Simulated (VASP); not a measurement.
# How the atoms sit in TiAu

TiAu in the orthorhombic space group Pmma, a = 4.640 Å, b = 2.982 Å and c = 4.896 Å. This is the relaxed structure, by r²SCAN in VASP.

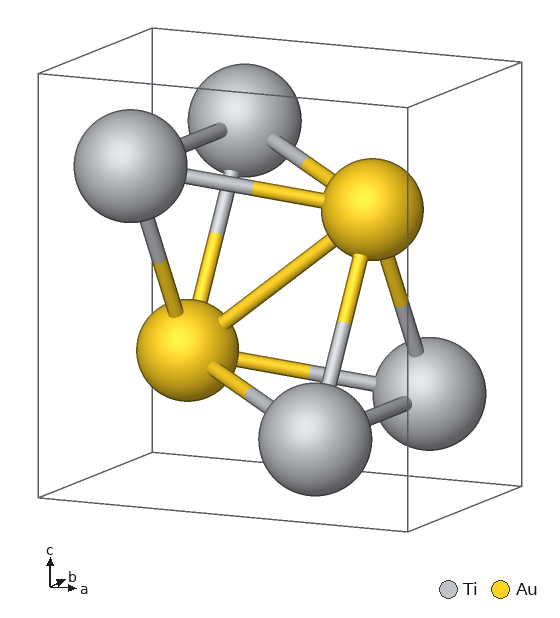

An atom on a face belongs half to this cell, one on an edge a quarter and one at a corner an eighth, since the neighbouring cells share it. That gives:

```
element      place  drawn  share of each  atoms
     Ti  on a face      4            1/2      2
     Au     inside      2              1      2
```

So the cell holds 2 Ti and 2 Au, which is two formula units of TiAu.

Its volume is 67.75 Å³ and the atoms in it weigh 489.67 u, so the density is 489.67 × 1.6605 / 67.75 = 12.00 g/cm³.

Cost of the run (VASP, cell relaxation, r2SCAN, spin-polarised, TiAu, 4 atoms, k-mesh 8×12×8, cutoff 450 eV): 22 min of wall time on 16 MPI ranks of Intel Xeon Platinum 8259CL at 2.50GHz (Skylake/Cascade Lake), shared host.
